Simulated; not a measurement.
# How the magnetic order of FeO melts

FeO in the trigonal space group R3̄m, with a = 3.038 Å and c = 7.559 Å. Classical Heisenberg spins (432 of them), simulated by Monte Carlo with exchange couplings computed with PBEsol with a Hubbard term (U − J = 4.5 eV on Fe, a chosen value on which the result depends).

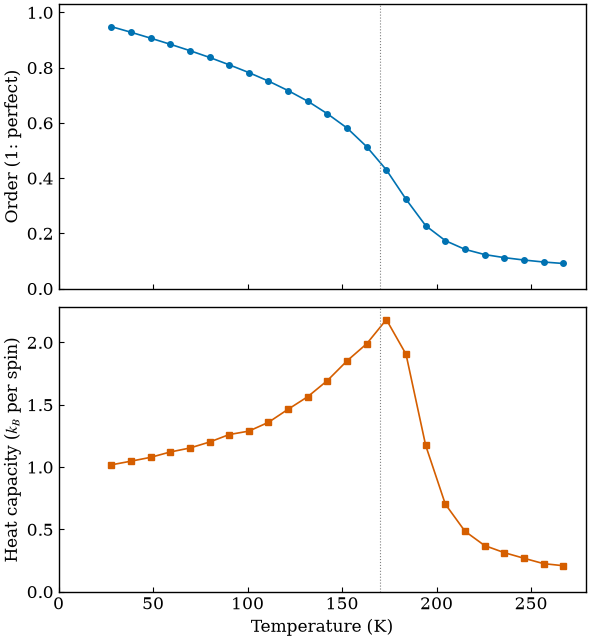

The heat capacity peaks near 170 K, where the antiferromagnetic order breaks down; the grid of temperatures makes this uncertain by some 10 K. Mean-field theory with the same couplings puts the transition at 233 K, about 40 % higher, because it leaves out the fluctuations of neighbouring spins. Couplings and temperature belong to the order that was computed; the real material may order differently. Above the peak a little order remains because the simulated piece of crystal is finite, and the scatter of the points is statistical. Towards low temperature the heat capacity tends to one k_B per spin, not to zero: the spins are classical vectors.

Measured cost: 4.5 min on 4 threads of Intel Xeon 6975P-C (Granite Rapids), shared host (SCF, exchange couplings and bands, from a saved state, PBEsol+U, spin-polarised, FeO, 4 atoms, k-mesh 6×12×12, cutoff 420 eV). The earlier runs whose files it reads are not counted.
